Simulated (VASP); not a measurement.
# How the atoms sit in MnS

MnS in the trigonal space group R3m, a = 3.879 Å and c = 8.967 Å. Cell and atoms were relaxed with PBEsol in VASP.

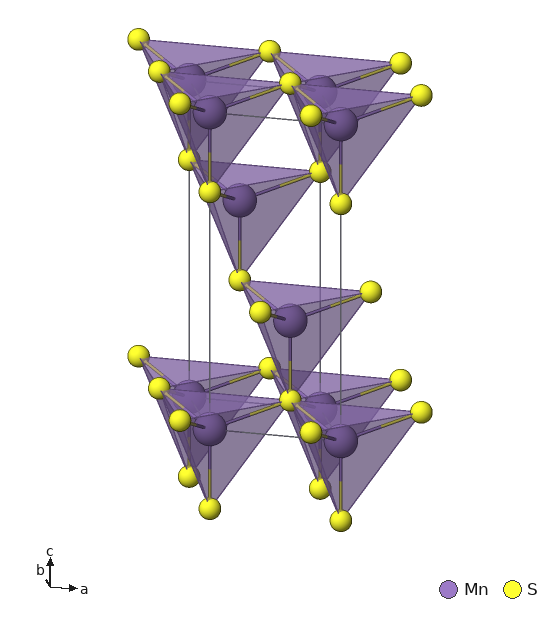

The Mn atoms sit inside the shaded polyhedra. Thin lines mark the conventional cell. Atoms beyond the cell are drawn where they complete the neighbours of those inside.

Around each Mn lie four S, at the corners of a tetrahedron, 2.25–2.36 Å away. The MnS₄ tetrahedra share corners with one another. Each S is bound to four Mn. Taken together, the bonds run through the whole crystal in three dimensions.

With 3 formula units in a cell of 116.9 Å³ the density is 3.71 g/cm³.

Measured cost: 2.1 min on 4 MPI ranks of AMD EPYC 7R43 (Zen 3), shared host (VASP, cell relaxation, PBEsol, spin-polarised, MnS, 4 atoms, k-mesh 6×6×6, cutoff 450 eV).
